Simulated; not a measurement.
**Geometry relaxation of TiO2 (part 1 of 4)**

The run: geometry relaxation of TiO2 (slab, 24 atoms in the cell). Method and program: DFT PBE, scalar-relativistic, plane waves, PAW, spin-polarised.

The structure derives from an entry of the Crystallography Open Database. The input holds or restrains some coordinates. Forces given for the steps count only the free coordinates. It belongs to a series of runs on one base structure; here: clean surface, atoms relaxed.

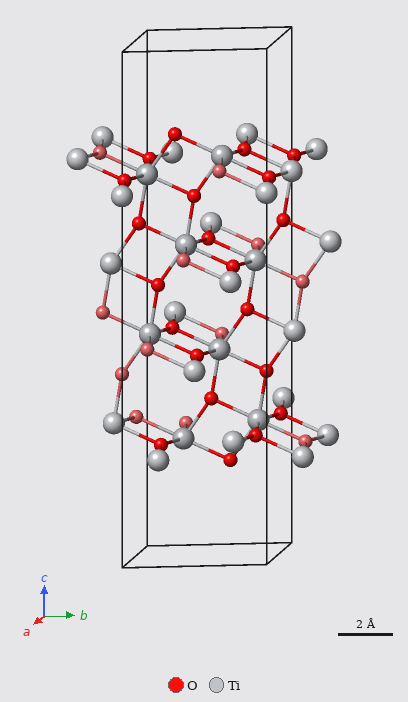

Fig. 1: The structure as given in the input (ball-and-stick view of the cell of the calculation, with the vacuum cut short, seen slightly off an axis; neighbours outside the cell are drawn fainter). An atom can appear more than once, as a periodic image.

## Input file
```yaml
crystal:
  lattice:
    - [3.785, 0.0, 0.0]
    - [-1.8925, 5.11962941, 0.0]
    - [0.0, 0.0, 32.8831225267]
  atoms:
    - { symbol: O, position: [0.31501439, 0.63002878, 0.3041073728] }
    - { symbol: Ti, position: [0.13664531, 0.27329062, 0.3262035763], spin: 1.0 }
    - { symbol: O, position: [0.59917572, 0.19835143, 0.3308452783] }
    - { symbol: O, position: [0.95827623, 0.91655246, 0.3482997892] }
    - { symbol: Ti, position: [0.42080664, 0.84161327, 0.3529414912], spin: 1.0 }
    - { symbol: O, position: [0.24243756, 0.48487511, 0.3750377041] }
    - { symbol: O, position: [0.4516597, 0.90331939, 0.4110590138] }
    - { symbol: Ti, position: [0.27329062, 0.54658124, 0.4331552267], spin: 1.0 }
    - { symbol: O, position: [0.73582102, 0.47164205, 0.4377969287] }
    - { symbol: O, position: [0.09492154, 0.18984308, 0.4552514302] }
    - { symbol: Ti, position: [0.55745194, 0.11490389, 0.4598931323], spin: 1.0 }
    - { symbol: O, position: [0.37908287, 0.75816573, 0.4819893452] }
    - { symbol: O, position: [0.58830501, 0.17661001, 0.5180106548] }
    - { symbol: Ti, position: [0.40993593, 0.81987185, 0.5401068677], spin: 1.0 }
    - { symbol: O, position: [0.87246633, 0.74493267, 0.5447485698] }
    - { symbol: O, position: [0.23156685, 0.46313369, 0.5622030713] }
    - { symbol: Ti, position: [0.69409725, 0.38819451, 0.5668447733], spin: 1.0 }
    - { symbol: O, position: [0.51572817, 0.03145635, 0.5889409862] }
    - { symbol: O, position: [0.72495031, 0.44990063, 0.6249622959] }
    - { symbol: Ti, position: [0.54658124, 0.09316247, 0.6470585088], spin: 1.0 }
    - { symbol: O, position: [0.00911164, 0.01822328, 0.6517002108] }
    - { symbol: O, position: [0.36821216, 0.73642431, 0.6691547217] }
    - { symbol: Ti, position: [0.83074256, 0.66148513, 0.6737964237], spin: 1.0 }
    - { symbol: O, position: [0.65237348, 0.30474697, 0.6958926272] }
basis:
  ecutwfc: 420.0
  fft_grid_basis: typed
kpoints:
  mp_grid: { grid: [7, 5, 1] }
hamiltonian:
  xc: pbe
  pseudopotentials: { kind: paw }
scf:
  occupations: { method: gaussian, width: 0.05 }
output:
  forces: true
  eigenvalues: true
  populations: true
efield:
  axis: 3
  dipole_correction: true
  ramp_width: 0.04
magnetization:
  spin_polarized: true
relax:
  adjacent_minimum: "off"
  f_tol: 0.04
  max_steps: 40
  constraints: [{ sites: [0, 1, 2, 3, 4, 5, 6, 7, 8, 9, 10, 11] }]
```

Run on 4 threads of Arm Neoverse V2, 24 GiB of memory available, shared host.

Launched with:
```bash
dft run input.yaml --threads 4 --pin off --max-ram 8847MiB --backend cpu --events-out ev --progress --plain --runs-dir out
```

## The program's output
```
Warning: crystal.symmetry: narrowed to the stabiliser of the k-point mesh — unitary ops 2 → 1; excluded 1 operation that carries a point of the 7×5×1 mesh (shift [0, 0, 0]) off the mesh (the run samples exactly the mesh kpoints.mp_grid names, as under crystal.symmetry.detect: false, and its converged state has the mesh's symmetry, not the crystal's; ε∞, the Born charges and the force constants of a linear response (`dielectric:` by the response, `phonons.method: dfpt`) are averaged over those of the crystal's operations that the state keeps within a tolerance, where `mesh_tensors`, `unaveraged_element` or `gamma_mean_max_change_ev_ang2` stands beside them; a row that `dielectric.field_direction` solves alone is averaged likewise, with nothing beside; a Γ-centred mesh of equal divisions is mapped onto itself by every operation and keeps the whole group, as does a half-shifted one under kpoints.further_shifts: images)
Engine: dft, aarch64-unknown-linux-gnu
Pseudopotentials: kind: paw
Pseudopotential: O, paw, valence charge 6, recommended cutoff 420 eV (normal), O.paw
Pseudopotential: Ti, paw, valence charge 12, recommended cutoff 420 eV (normal), Ti.paw
Functional definition: PBE
  parameter kappa = 0.804
  parameter beta = 0.06672455060314922
  exchange = pbe_x(kappa = kappa, mu = beta*pi^2/3)
  correlation = pbe_c(beta = beta)
Crystal: 24 atoms, lattice volume = 637.202 Å³
Basis set: ecut = 420 eV, 12447 PW (Γ), exchange–correlation on 54×80×450 points (8 copies of the dense FFT grid, shifted against one another)
Bands: 124, of which v1, the nominal top of the filled ones, is band 96 counted from 1 (95 counted from 0)
Symmetry: 1 space group operations
k-points: 18 of 35 (time reversal used)
Non-local potential: O, projectors of the file, l = 0: 2, l = 1: 2, l = 2: 1
Non-local potential: Ti, projectors of the file, l = 0: 3, l = 1: 2, l = 2: 3, l = 3: 1
PAW form: soft (Blöchl's): semilocal exchange-correlation on the pseudo side does not see the compensation charge
PAW one-centre angular grid: O, 110 points (default); XC on 64 Gauss nodes
PAW one-centre angular grid: Ti, 590 points (default); XC on 64 Gauss nodes
Initial density: superposition of atomic densities (neutral atoms: chi_scale 0, normalization atom)
Starting moments: Σ|m| = 8 μB on 8 of 24 sites
Initial wavefunctions: pseudopotential atomic-orbital guess
Functional: x = pbe(κ = 0.804, μ = 0.2195149727645171), c = pbe(β = 0.06672455060314922)
SCF iter   1: F=—  HF=-29142.942415 eV  |F-HF|=—  |Δ(HF+E_count)|=         —  Δρ=8.44e-2 (↑8.44e-2 ↓6.87e-2)  dr2=1.46e2  dr2_m=3.32e0  M=0.000 μB ∫|m|=1.576 μB  β_m=0.30  ethr=3.10e-3  p=0.000 e·Å  D=5.55e-14 V/Å  ΔV_dip=-0.00 eV  dr2_dipole=3.51e-8  V_vac-E_F(+/−)=10.02/10.02 eV  ⟨swp⟩=5.9  Hψ=17997  notcnv=0
Mixer restart at iter 1: flushing history
efield: sawtooth ramp at fractional position 0.9800 (placed from the atoms, in the widest stretch of the axis that holds none; the zero of the levels goes with the place), width 0.0400; the density the first Hamiltonian is built on has a dipole p = 0.000 e·Å; the dipole correction subtracts the counter field D = 5.55e-14 V/Å, which shifts the + side's vacuum level by -0.00 eV against the − side's; the planar-averaged density in the ramp window peaks in size at 2.3e-6 e/Å³
preconditioner: auto → Resta (q_TF=auto, 2.234 Å⁻¹)  ε∞=2.8  [insulator: Δε(μ)=4.171 eV  Ē_g=12.533 eV  σ=0.050 eV  W_gap=1.00  n_scr=120 (ndim 8)  ℏωp=16.6 eV  f_vac=0.537  D(μ)=0.00/eV (n_scr^D=0)  ε∞_Penn≈2.8  vacuum switching on, ρ_ref=1.1e-2 e/Å³]
spin=Collinear: Resta preconditioning applied to the charge; magnetization (m = ρ↑ − ρ↓) channel mixes plain (no charge-response kernel on spin).
SCF iter   2: F=—  HF=-29108.286334 eV  |F-HF|=—  |Δ(HF+E_count)|=    3.47e1  Δρ=2.93e-2 (↑2.93e-2 ↓2.23e-2)  dr2=1.27e1  dr2_m=1.46e0  M=0.000 μB ∫|m|=2.029 μB  β_m=0.30  ethr=3.10e-3  p=-0.000 e·Å  D=-2.47e-5 V/Å  ΔV_dip=0.00 eV  dr2_dipole=3.48e-8  V_vac-E_F(+/−)=8.23/8.23 eV  ⟨swp⟩=3.8  Hψ=10788  notcnv=0  defer=758  κ⁻¹=1.0e0(r=1)
SCF iter   3: F=—  HF=-29104.518270 eV  |F-HF|=—  |Δ(HF+E_count)|=    3.77e0  Δρ=1.79e-2 (↑1.56e-2 ↓1.79e-2)  dr2=2.48e0  dr2_m=5.66e-1  M=0.000 μB ∫|m|=1.792 μB  β_m=0.30  ethr=3.10e-3  p=-0.000 e·Å  D=-8.12e-6 V/Å  ΔV_dip=0.00 eV  dr2_dipole=2.72e-9  V_vac-E_F(+/−)=7.22/7.22 eV  ⟨swp⟩=2.9  Hψ=7234  notcnv=0  defer=758  κ⁻¹=1.3e-2(r=2)
SCF iter   4: F=—  HF=-29106.503889 eV  |F-HF|=—  |Δ(HF+E_count)|=    1.99e0  Δρ=8.62e-3 (↑8.62e-3 ↓8.31e-3)  dr2=8.05e-1  dr2_m=2.01e-1  M=0.000 μB ∫|m|=1.285 μB  β_m=0.30  ethr=1.29e-3  p=-0.000 e·Å  D=-3.78e-6 V/Å  ΔV_dip=0.00 eV  dr2_dipole=8.00e-10  V_vac-E_F(+/−)=6.72/6.72 eV  ⟨swp⟩=2.8  Hψ=7900  notcnv=0  defer=764
density mixer auto → msr1: gapped (density of states about μ 0.04 of a free-electron gas's, 120 screened modes)
SCF iter   5: F=—  HF=-29107.098514 eV  |F-HF|=—  |Δ(HF+E_count)|=   5.95e-1  Δρ=3.13e-3 (↑2.24e-3 ↓3.13e-3)  dr2=7.60e-2  dr2_m=2.69e-2  M=0.000 μB ∫|m|=0.566 μB  β_m=0.65  ethr=4.19e-4  p=0.000 e·Å  D=1.97e-6 V/Å  ΔV_dip=-0.00 eV  dr2_dipole=5.91e-10  V_vac-E_F(+/−)=5.93/5.93 eV  ⟨swp⟩=3.6  Hψ=6423  notcnv=0  defer=766
SCF iter   6: F=—  HF=-29107.131206 eV  |F-HF|=—  |Δ(HF+E_count)|=         —  Δρ=2.17e-3 (↑2.17e-3 ↓1.48e-3)  dr2=7.77e-2  dr2_m=2.35e-3  M=0.000 μB ∫|m|=0.117 μB  β_m=0.65  ethr=3.96e-5  p=-0.000 e·Å  D=-4.66e-6 V/Å  ΔV_dip=0.00 eV  dr2_dipole=5.94e-9  V_vac-E_F(+/−)=5.84/5.84 eV  ⟨swp⟩=2.6  Hψ=7127  notcnv=0  defer=764
SCF iter   7: F=—  HF=-29107.138633 eV  |F-HF|=—  |Δ(HF+E_count)|=   7.43e-3  Δρ=1.24e-3 (↑1.08e-3 ↓1.24e-3)  dr2=3.39e-2  dr2_m=1.87e-4  M=0.000 μB ∫|m|=0.019 μB  β_m=0.52  ethr=3.96e-5  p=0.000 e·Å  D=9.53e-6 V/Å  ΔV_dip=-0.00 eV  dr2_dipole=1.50e-8  V_vac-E_F(+/−)=5.77/5.77 eV  ⟨swp⟩=2.0  Hψ=7251  notcnv=0  defer=765
SCF iter   8: F=—  HF=-29107.134261 eV  |F-HF|=—  |Δ(HF+E_count)|=   4.37e-3  Δρ=2.62e-4 (↑2.55e-4 ↓2.62e-4)  dr2=9.09e-4  dr2_m=1.91e-4  M=0.000 μB ∫|m|=0.033 μB  β_m=0.65  ethr=1.77e-5  p=-0.000 e·Å  D=-2.68e-6 V/Å  ΔV_dip=0.00 eV  dr2_dipole=1.50e-9  V_vac-E_F(+/−)=5.78/5.78 eV  ⟨swp⟩=2.1  Hψ=6495  notcnv=0  defer=766
SCF iter   9: F=—  HF=-29107.134697 eV  |F-HF|=—  |Δ(HF+E_count)|=   4.36e-4  Δρ=1.86e-4 (↑1.86e-4 ↓1.29e-4)  dr2=4.47e-4  dr2_m=5.53e-5  M=0.000 μB ∫|m|=0.017 μB  β_m=0.60  ethr=4.74e-7  p=0.000 e·Å  D=8.13e-6 V/Å  ΔV_dip=-0.00 eV  dr2_dipole=1.35e-8  V_vac-E_F(+/−)=5.77/5.77 eV  ⟨swp⟩=2.2  Hψ=6778  notcnv=0  defer=766
SCF iter  10: F=—  HF=-29107.134721 eV  |F-HF|=—  |Δ(HF+E_count)|=   2.40e-5  Δρ=5.51e-5 (↑5.51e-5 ↓5.05e-5)  dr2=4.33e-5  dr2_m=6.48e-6  M=0.000 μB ∫|m|=0.005 μB  β_m=0.55  ethr=2.33e-7  p=-0.000 e·Å  D=-6.73e-6 V/Å  ΔV_dip=0.00 eV  dr2_dipole=9.38e-9  V_vac-E_F(+/−)=5.77/5.77 eV  ⟨swp⟩=2.0  Hψ=6537  notcnv=0  defer=766
iter 11 did not close the SCF: its close was put off for a magnetic moment that had not settled (scf_convergence_deferred on its scf_iter line)
SCF iter  11: F=-29107.134706 eV  HF=-29107.134720 eV  |F-HF|=1.34e-5  |Δ(HF+E_count)|=   1.49e-6  Δρ=3.48e-5 (↑1.62e-5 ↓3.48e-5)  dr2=1.66e-5  dr2_m=9.73e-7  M=0.000 μB ∫|m|=0.002 μB  β_m=0.53  ethr=2.08e-8  p=0.000 e·Å  D=4.89e-6 V/Å  ΔV_dip=-0.00 eV  dr2_dipole=4.59e-9  V_vac-E_F(+/−)=5.77/5.77 eV  ⟨swp⟩=12.2  Hψ=27161  notcnv=0
iter 12 did not close the SCF: its close was put off for a magnetic moment that had not settled (scf_convergence_deferred on its scf_iter line)
SCF iter  12: F=-29107.134717 eV  HF=-29107.134719 eV  |F-HF|=1.84e-6  |Δ(HF+E_count)|=   8.84e-7  Δρ=1.50e-5 (↑1.50e-5 ↓9.83e-6)  dr2=2.94e-6  dr2_m=2.88e-7  M=0.000 μB ∫|m|=0.001 μB  β_m=0.52  ethr=8.64e-9  p=-0.000 e·Å  D=-2.90e-6 V/Å  ΔV_dip=0.00 eV  dr2_dipole=1.67e-9  V_vac-E_F(+/−)=5.77/5.77 eV  ⟨swp⟩=2.3  Hψ=13126  notcnv=0
iter 13 did not close the SCF: its close was put off for a magnetic moment that had not settled (scf_convergence_deferred on its scf_iter line)
SCF iter  13: F=-29107.134718 eV  HF=-29107.134719 eV  |F-HF|=7.96e-7  |Δ(HF+E_count)|=   1.23e-7  Δρ=8.66e-6 (↑7.70e-6 ↓8.66e-6)  dr2=1.26e-6  dr2_m=1.02e-7  M=0.000 μB ∫|m|=0.001 μB  β_m=0.61  ethr=1.53e-9  p=0.000 e·Å  D=1.30e-6 V/Å  ΔV_dip=-0.00 eV  dr2_dipole=2.85e-10  V_vac-E_F(+/−)=5.77/5.77 eV  ⟨swp⟩=1.9  Hψ=11592  notcnv=0
SCF iter  14: F=-29107.134719 eV  HF=-29107.134719 eV  |F-HF|=1.08e-7  |Δ(HF+E_count)|=   7.35e-8  Δρ=3.01e-6 (↑2.62e-6 ↓3.01e-6)  dr2=1.49e-7  dr2_m=1.19e-8  M=0.000 μB ∫|m|=0.000 μB  ethr=6.58e-10  p=-0.000 e·Å  D=-2.36e-6 V/Å  ΔV_dip=0.00 eV  dr2_dipole=1.05e-9  V_vac-E_F(+/−)=5.77/5.77 eV  ⟨swp⟩=2.0  Hψ=12398  notcnv=0
WARN: the starting moments were not kept: the SCF closed with an absolute magnetisation of 2.1e-4 μB, where they sum to 8 μB in size (8 sites). That is at most 0.1 of that sum. Measured as dr2_m measures the in/out step, that magnetisation stands 4.6e-9 eV from none, at or under the dr2_threshold of 4.0e-5 eV: it is no larger than a step whose dr2_m would equal this threshold. The system may hold no moment; this SCF shows only that its start led to no more than that. To try another start: raise the starting moments (crystal.atoms[].spin, magnetization.per_species, magnetization.initial_magnetization, or on a non-collinear deck that types none of these the spinor_matrix: blocks that start its atoms; where the total moment is fixed, keep their sum and leave initial_magnetization as it is; typed ones take the place of any that the run laid by itself, positive ones on a crystal's lanthanoids without a Hubbard term where scf.initial_density.shell_occupations: [] is typed) or, if the notice of its spin-set hold's release reads "site moments contracting" or "site moments show no strong build", lengthen the hold (scf.mixing.spin_hold: { on: { confirm: 4 } }). Each may lead to a state that holds a moment. A second SCF, from the converged charge density, with the starting moments and any scf.initial_density.shell_occupations laid on it anew, would have followed, and was not run: the deck does not ask for one (magnetization.retry_lost_moments is false, the default). To let it run, set magnetization.retry_lost_moments: true and run the deck again, where that key's refused combinations let it; where memory then withholds it, that run's warning says so.
SCF 1 converged in 14 iterations: F = -29107.134719 eV  dr2 = 1.49e-7
  greatest PAW one-centre occupation: 0.999 electrons in one spin orbital (limit 2), on the Ti atom at site 16 (counted from 0), in its partial waves of l = 0
relax step   1: F+E_penalty+E_count = -29107.13471915 eV  Δ(F+E_penalty+E_count) = +0.000e0 eV  max|allowed force component| = 3.808e0 eV/Å  Δτ_max = 0.0000 Å  (14 SCF iters, dr2 threshold 4.00e-5 eV, accepted)
Initial density: handed on by an earlier stage of this run
Starting moments: Σ|m| = 8 μB on 8 of 24 sites; this step starts from the density that it was given
Initial wavefunctions: those handed on with the density
iter 1 solved again at ethr=2.12e-4 eV; its pass at ethr=3.10e-3 eV (dr2=4.08e-1 eV) is discarded
```

Time and hardware: the PBE relaxation behind this (24 atoms in its input) took 23 min of wall time on 4 threads of Arm Neoverse V2. The machine was shared with other jobs. The program was a development build.
